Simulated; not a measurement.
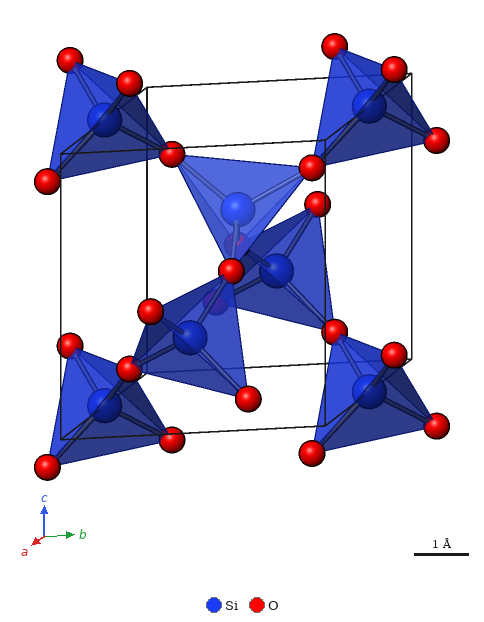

Figure 1. The input geometry (polyhedral view of the cell of the calculation, seen slightly off an axis; polyhedra are completed across the faces of the cell). An atom can appear more than once, as a periodic image.

# Run report: SiO₂, geometry relaxation (part 1 of 2)

The run: geometry relaxation of SiO₂ (P3₁21, 9 atoms in the cell). Method and program: DFT LDA, scalar-relativistic, plane waves, PAW, no spin polarisation.

The structure derives from a Materials Project entry. It belongs to a series of runs on one base structure; here: the unstable mode frozen in at +0.15 Å, atoms relaxed.

**The input**
```yaml
crystal:
  lattice:
    - [5.0386983975, 0.0, 0.0]
    - [-2.5193491987, 4.3636408142, 0.0]
    - [0.0, 0.0, 5.5248549769]
  atoms:
    - { symbol: Si, position: [0.0, 0.489518634, 0.3333333333] }
    - { symbol: Si, position: [0.510481366, 0.510481366, 0.6666666667] }
    - { symbol: Si, position: [0.489518634, 0.0, 0.0] }
    - { symbol: O, position: [0.5843949018, 0.8144409639, 0.8152891061] }
    - { symbol: O, position: [0.8144409639, 0.5843949018, 0.5180442272] }
    - { symbol: O, position: [0.7699539379, 0.1855590361, 0.1847108939] }
    - { symbol: O, position: [0.4156050982, 0.2300460621, 0.8513775606] }
    - { symbol: O, position: [0.2300460621, 0.4156050982, 0.4819557728] }
    - { symbol: O, position: [0.1855590361, 0.7699539379, 0.1486224394] }
basis:
  ecutwfc: 420
kpoints:
  mp_grid: { grid: [6, 6, 4] }
hamiltonian:
  xc: lda
scf:
  occupations: { method: gaussian, width: 0.05 }
output:
  forces: true
  stress: true
  eigenvalues: true
relax:
  adjacent_minimum: "off"
  f_tol: 0.01
  max_steps: 60
```

Hardware: 2 threads of Oxide Virtual Turin-like (Zen 5), 32 GiB of memory available, shared host.

Run as:
```bash
dft run input.yaml --threads 2 --pin off --max-ram 5120MiB --backend cpu --events-out ev --progress --plain --runs-dir out
```

**The program's output**
```
Warning: output.stress: scf.convergence.dr2_threshold = 1e-7 eV (the SCF's general default) is looser than the 9e-10 eV advised for a printed stress (1e-10 eV for each atom of the cell: 9). What an SCF threshold leaves in a stress goes as its square root, and in the free energy as the threshold itself, and one threshold admits the most on a small cell: of the crystals measured, under no hybrid functional and no lock of the moments, on runs that ended without the residual-converged pass, on stresses that held no estimate of that error, the worst erred by over 100 MPa in a component at 1e-7 eV an atom and by under 5 at 1e-10. Every solve of this run answers to scf.convergence.dr2_threshold, and the tensor of one is reported: a single SCF on the reported geometry and on this run's grids (its basis.xc_grid and basis.ecutrho_ratio typed), with scf.convergence.dr2_threshold at 9e-10 eV or tighter, prints it and tightens no other solve. Else set scf.convergence.dr2_threshold to 9e-10 eV or tighter. The threshold is an SCF's pass mark: one that does not reach it within its budget of iterations ends unconverged, or closes short of it on a stop that the run arms, and scf.convergence.dr2_threshold's page says what that costs each kind of run
Engine: dft, x86_64-unknown-linux-gnu
Pseudopotentials: kind: paw
Pseudopotential: Si, paw, valence charge 4, recommended cutoff 420 eV (normal), Si.paw
Pseudopotential: O, paw, valence charge 6, recommended cutoff 420 eV (normal), O.paw
Functional definition: SPW92
  exchange = slater_x
  correlation = pw_c
Crystal: 9 atoms, lattice volume = 121.475 Å³
Basis set: ecut = 420 eV, 2413 PW (Γ)
Bands: 33, of which v1, the nominal top of the filled ones, is band 24 counted from 1 (23 counted from 0)
Symmetry: 6 space group operations
Space group: P3121 (ITA 152), of the structure as read, at distance tolerance 5.0e-5 Å
k-points: 24 of 144 (time reversal used)
Non-local potential: Si, projectors of the file, l = 0: 2, l = 1: 2, l = 2: 2
Non-local potential: O, projectors of the file, l = 0: 2, l = 1: 2, l = 2: 1
PAW form: soft (Blöchl's): semilocal exchange-correlation on the pseudo side does not see the compensation charge
PAW frozen core: Si, regenerated for the run's functional, and the local potential with it (the file was generated under x = pbe(κ = 0.804, μ = 0.2195149727645171), c = pbe(β = 0.06672455060314922))
PAW frozen core: O, regenerated for the run's functional, and the local potential with it (the file was generated under x = pbe(κ = 0.804, μ = 0.2195149727645171), c = pbe(β = 0.06672455060314922))
PAW one-centre angular grid: Si, 110 points (default); XC on 64 Gauss nodes
PAW one-centre angular grid: O, 110 points (default); XC on 64 Gauss nodes
Initial density: superposition of atomic densities (neutral atoms: chi_scale 0, normalization atom), corrected by the library's trained network
Initial wavefunctions: pseudopotential atomic-orbital guess
Functional: x = slater, c = lda
SCF iter   1: F=—  HF=-5168.116917 eV  |F-HF|=—  |Δ(HF+E_count)|=         —  Δρ=1.36e-2  dr2=2.04e-1  ethr=1.77e-3  ⟨swp⟩=6.8  Hψ=4382  notcnv=0  defer=14
preconditioner: auto → Resta (q_TF=auto, 2.337 Å⁻¹)  ε∞=3.0  [insulator: Δε(μ)=5.319 eV  Ē_g=16.408 eV  σ=0.050 eV  W_gap=1.00  n_scr=22 (ndim 8)  ℏωp=23.3 eV  f_vac=0.182  D(μ)=0.00/eV (n_scr^D=0)  ε∞_Penn≈3.0]
SCF iter   2: F=—  HF=-5168.058881 eV  |F-HF|=—  |Δ(HF+E_count)|=   5.80e-2  Δρ=3.60e-3  dr2=5.65e-3  ethr=4.25e-4  ⟨swp⟩=2.2  Hψ=1562  notcnv=0  defer=48
SCF iter   3: F=—  HF=-5168.057345 eV  |F-HF|=—  |Δ(HF+E_count)|=   1.54e-3  Δρ=1.65e-3  dr2=2.01e-3  ethr=1.18e-5  ⟨swp⟩=2.5  Hψ=1214  notcnv=0  defer=48
SCF iter   4: F=—  HF=-5168.056738 eV  |F-HF|=—  |Δ(HF+E_count)|=   6.07e-4  Δρ=1.39e-4  dr2=3.40e-5  ethr=4.20e-6  ⟨swp⟩=2.0  Hψ=1211  notcnv=0  defer=48
iter 5 did not close the SCF: its close was put off for the readings that it lacked (scf_convergence_deferred on its scf_iter line)
SCF iter   5: F=-5168.056755 eV  HF=-5168.056755 eV  |F-HF|=3.52e-7  |Δ(HF+E_count)|=   1.66e-5  Δρ=2.71e-5  dr2=8.80e-7  ethr=7.08e-8  ⟨swp⟩=2.7  Hψ=1336  notcnv=0  defer=48
SCF iter   6: F=-5168.056755 eV  HF=-5168.056755 eV  |F-HF|=2.00e-8  |Δ(HF+E_count)|=   4.50e-7  Δρ=4.32e-6  dr2=1.59e-8  ethr=1.83e-9  ⟨swp⟩=9.4  Hψ=3564  notcnv=0
SCF 1 converged in 6 iterations: F = -5168.056755 eV  dr2 = 1.59e-8
  greatest PAW one-centre occupation: 0.856 electrons in one spin orbital (limit 2), on the O atom at site 8 (counted from 0), in its partial waves of l = 0
relax step   1: F+E_penalty+E_count = -5168.05675531 eV  Δ(F+E_penalty+E_count) = +0.000e0 eV  max|allowed force component| = 6.584e-2 eV/Å  Δτ_max = 0.0000 Å  (6 SCF iters, dr2 threshold 2.50e-6 eV, accepted)
Initial density: handed on by an earlier stage of this run
Initial wavefunctions: those handed on with the density
iter 1 solved again at ethr=9.42e-8 eV; its pass at ethr=3.10e-3 eV (dr2=4.52e-5 eV) is discarded
SCF iter   1: F=—  HF=-5168.057245 eV  |F-HF|=—  |Δ(HF+E_count)|=         —  Δρ=2.21e-4  dr2=4.22e-5  ethr=9.42e-8  ⟨swp⟩=2.8  Hψ=2597  notcnv=0  defer=27
preconditioner: auto → Resta (q_TF=auto, 2.337 Å⁻¹)  ε∞=3.0  [insulator: Δε(μ)=5.494 eV  Ē_g=16.541 eV  σ=0.050 eV  W_gap=1.00  n_scr=22 (ndim 8)  ℏωp=23.3 eV  f_vac=0.166  D(μ)=0.00/eV (n_scr^D=0)  ε∞_Penn≈3.0]
SCF iter   2: F=—  HF=-5168.057232 eV  |F-HF|=—  |Δ(HF+E_count)|=   1.30e-5  Δρ=1.07e-4  dr2=1.03e-5  ethr=8.80e-8  ⟨swp⟩=2.0  Hψ=1178  notcnv=0  defer=27
SCF iter   3: F=—  HF=-5168.057229 eV  |F-HF|=—  |Δ(HF+E_count)|=   3.49e-6  Δρ=2.90e-5  dr2=6.90e-7  ethr=2.15e-8  ⟨swp⟩=2.0  Hψ=1176  notcnv=0  defer=27
SCF iter   4: F=-5168.057228 eV  HF=-5168.057228 eV  |F-HF|=2.24e-9  |Δ(HF+E_count)|=   1.79e-7  Δρ=6.43e-6  dr2=4.20e-8  ethr=5.64e-10  ⟨swp⟩=10.4  Hψ=3796  notcnv=0
SCF 2 converged in 4 iterations: F = -5168.057228 eV  dr2 = 4.20e-8
  greatest PAW one-centre occupation: 0.856 electrons in one spin orbital (limit 2), on the O atom at site 6 (counted from 0), in its partial waves of l = 0
relax step   2: F+E_penalty+E_count = -5168.05722842 eV  Δ(F+E_penalty+E_count) = -4.731e-4 eV  max|allowed force component| = 5.583e-2 eV/Å  Δτ_max = 0.0013 Å  (4 SCF iters, dr2 threshold 2.71e-7 eV, accepted)
SCF iter   1: F=—  HF=-5168.058961 eV  |F-HF|=—  |Δ(HF+E_count)|=         —  Δρ=1.09e-3  dr2=1.13e-3  ethr=2.41e-5  ⟨swp⟩=3.0  Hψ=2040  notcnv=0  defer=46
preconditioner: auto → Resta (q_TF=auto, 2.337 Å⁻¹)  ε∞=3.0  [insulator: Δε(μ)=5.507 eV  Ē_g=16.560 eV  σ=0.050 eV  W_gap=1.00  n_scr=22 (ndim 8)  ℏωp=23.3 eV  f_vac=0.167  D(μ)=0.00/eV (n_scr^D=0)  ε∞_Penn≈3.0]
SCF iter   2: F=—  HF=-5168.058593 eV  |F-HF|=—  |Δ(HF+E_count)|=   3.68e-4  Δρ=5.11e-4  dr2=2.74e-4  ethr=2.35e-6  ⟨swp⟩=2.0  Hψ=1416  notcnv=0  defer=46
SCF iter   3: F=—  HF=-5168.058488 eV  |F-HF|=—  |Δ(HF+E_count)|=   1.04e-4  Δρ=1.69e-4  dr2=2.29e-5  ethr=5.71e-7  ⟨swp⟩=2.0  Hψ=1178  notcnv=0  defer=46
SCF iter   4: F=—  HF=-5168.058482 eV  |F-HF|=—  |Δ(HF+E_count)|=   6.41e-6  Δρ=3.95e-5  dr2=1.38e-6  ethr=4.78e-8  ⟨swp⟩=2.0  Hψ=1187  notcnv=0  defer=46
SCF iter   5: F=-5168.058482 eV  HF=-5168.058482 eV  |F-HF|=7.89e-9  |Δ(HF+E_count)|=  8.86e-10  Δρ=7.35e-6  dr2=6.94e-8  ethr=4.06e-10  ⟨swp⟩=12.3  Hψ=3816  notcnv=0
SCF 3 converged in 5 iterations: F = -5168.058482 eV  dr2 = 6.94e-8
relax step   3: F+E_penalty+E_count = -5168.05848183 eV  Δ(F+E_penalty+E_count) = -1.253e-3 eV  max|allowed force component| = 4.759e-2 eV/Å  Δτ_max = 0.0073 Å  (5 SCF iters, dr2 threshold 1.95e-7 eV, accepted)
SCF iter   1: F=—  HF=-5168.071022 eV  |F-HF|=—  |Δ(HF+E_count)|=         —  Δρ=5.48e-3  dr2=2.50e-2  ethr=6.70e-4  ⟨swp⟩=4.8  Hψ=2329  notcnv=0  defer=46
preconditioner: auto → Resta (q_TF=auto, 2.337 Å⁻¹)  ε∞=3.0  [insulator: Δε(μ)=5.493 eV  Ē_g=16.515 eV  σ=0.050 eV  W_gap=1.00  n_scr=22 (ndim 8)  ℏωp=23.3 eV  f_vac=0.164  D(μ)=0.00/eV (n_scr^D=0)  ε∞_Penn≈3.0]
SCF iter   2: F=—  HF=-5168.063515 eV  |F-HF|=—  |Δ(HF+E_count)|=   7.51e-3  Δρ=2.84e-3  dr2=6.71e-3  ethr=5.22e-5  ⟨swp⟩=1.9  Hψ=1241  notcnv=0  defer=46
SCF iter   3: F=—  HF=-5168.061089 eV  |F-HF|=—  |Δ(HF+E_count)|=   2.43e-3  Δρ=4.18e-4  dr2=1.24e-4  ethr=1.40e-5  ⟨swp⟩=2.8  Hψ=1170  notcnv=0  defer=46
SCF iter   4: F=—  HF=-5168.061081 eV  |F-HF|=—  |Δ(HF+E_count)|=   7.52e-6  Δρ=1.93e-4  dr2=2.97e-5  ethr=2.58e-7  ⟨swp⟩=2.0  Hψ=1302  notcnv=0  defer=46
SCF iter   5: F=—  HF=-5168.061076 eV  |F-HF|=—  |Δ(HF+E_count)|=   4.95e-6  Δρ=4.78e-5  dr2=2.20e-6  ethr=6.19e-8  ⟨swp⟩=2.5  Hψ=1310  notcnv=0  defer=46
SCF iter   6: F=-5168.061077 eV  HF=-5168.061077 eV  |F-HF|=1.64e-8  |Δ(HF+E_count)|=   2.94e-7  Δρ=8.98e-6  dr2=8.17e-8  ethr=3.39e-9  ⟨swp⟩=13.4  Hψ=3807  notcnv=0
SCF 4 converged in 6 iterations: F = -5168.061077 eV  dr2 = 8.17e-8
relax step   4: F+E_penalty+E_count = -5168.06107655 eV  Δ(F+E_penalty+E_count) = -2.595e-3 eV  max|allowed force component| = 6.842e-3 eV/Å  Δτ_max = 0.0409 Å  (6 SCF iters, dr2 threshold 1.63e-6 eV, accepted)
iter 1 solved again at ethr=1.70e-10 eV; its pass at ethr=3.10e-3 eV (dr2=8.18e-8 eV) is discarded
SCF iter   1: F=—  HF=-5168.061077 eV  |F-HF|=—  |Δ(HF+E_count)|=         —  Δρ=8.99e-6  dr2=8.18e-8  ethr=1.70e-10  ⟨swp⟩=1.0  Hψ=2160  notcnv=0
preconditioner: auto → Resta (q_TF=auto, 2.337 Å⁻¹)  ε∞=3.0  [insulator: Δε(μ)=5.500 eV  Ē_g=16.517 eV  σ=0.050 eV  W_gap=1.00  n_scr=22 (ndim 8)  ℏωp=23.3 eV  f_vac=0.163  D(μ)=0.00/eV (n_scr^D=0)  ε∞_Penn≈3.0]
SCF iter   2: F=-5168.061077 eV  HF=-5168.061077 eV  |F-HF|=1.52e-8  |Δ(HF+E_count)|=   1.38e-8  Δρ=4.09e-6  dr2=2.69e-8  ethr=1.70e-10  ⟨swp⟩=4.0  Hψ=2434  notcnv=0
SCF 5 converged in 2 iterations: F = -5168.061077 eV  dr2 = 2.69e-8
  greatest PAW one-centre occupation: 0.856 electrons in one spin orbital (limit 2), on the O atom at site 7 (counted from 0), in its partial waves of l = 0
relax step   5: F+E_penalty+E_count = -5168.06107657 eV  Δ(F+E_penalty+E_count) = -1.246e-8 eV  max|allowed force component| = 6.809e-3 eV/Å  Δτ_max = 0.0000 Å  (2 SCF iters, accepted)
```

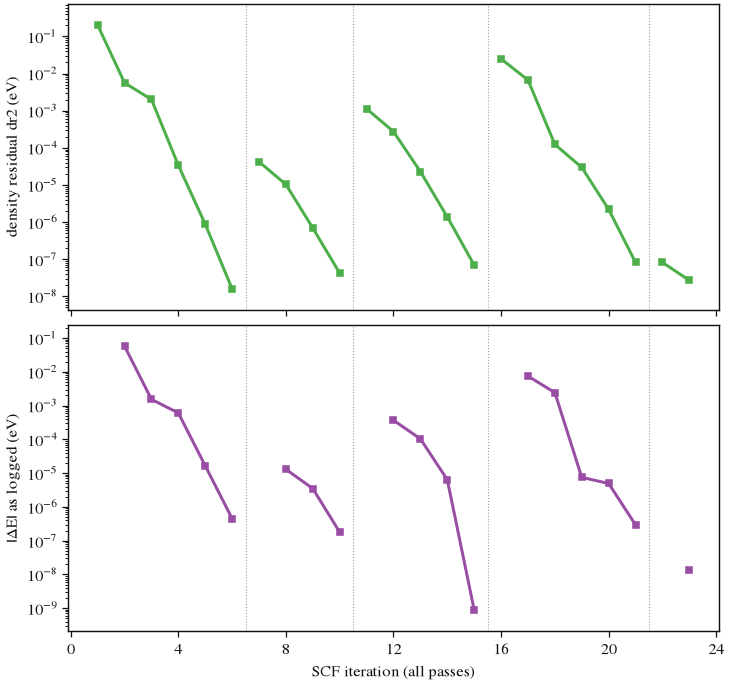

Figure 2. Convergence of the self-consistent field: density residual dr2 and size of the energy change against the SCF iteration. The dotted lines part the SCF passes of the relaxation: geometry steps, rejected trials and re-solves on a re-selected basis. The 5 passes take 2 to 6 iterations each, 23 in all.

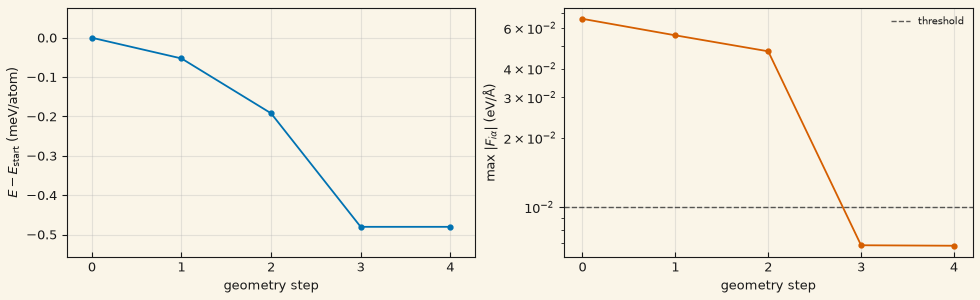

Figure 3. Progress of the relaxation, step by step (the first geometry is step 0 here and step 1 in the log).

Cost: the LDA relaxation behind this (9 atoms in its input) needed 16 s (wall time) on 2 threads of virtual AMD Turin (Zen 5). The machine was shared with other jobs. The program was a development build.
